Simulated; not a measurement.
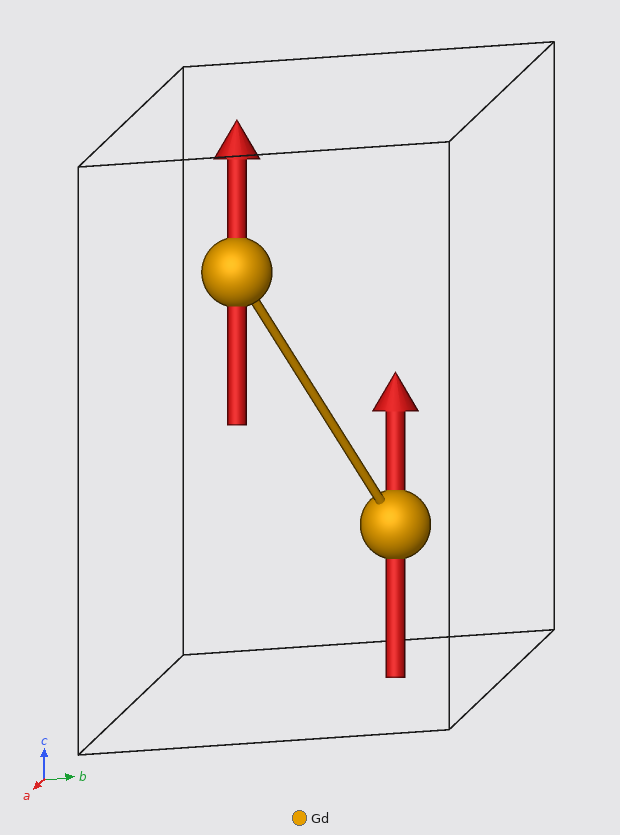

Structure drawing (ball-and-stick), viewed slightly off an axis. One simulation cell is outlined, and atoms on its boundary appear in each equivalent place. Arrows are the site magnetic moments above 0.25 μB; longer means larger, and red and blue are up and down (without spin-orbit coupling the axis itself is arbitrary).

This is the state reached for Gd. Computational set-up: DFT, PBE0, plane waves (420 eV) with PAW, scalar-relativistic, a 5×5×3 mesh of k-points, Fermi-Dirac smearing of 0.1 eV, collinear spins.

Question: What do the arrows say about the order?

Answer: Ferromagnetic (within this cell). Site moments: 2 Gd +7.5 μB. The net spin moment of the whole cell is 15.7 μB, including what lies between the atoms and on sites without an arrow.

Source of the structure: a structure as deposited in the Crystallography Open Database. Earlier steps of the study may have refined or changed the cell and positions. The program was used for an electronic-structure calculation on it.

The run behind this (2 atoms in its input) took 26 s (wall time) on 4 threads (processor not recorded). The program was a development build.
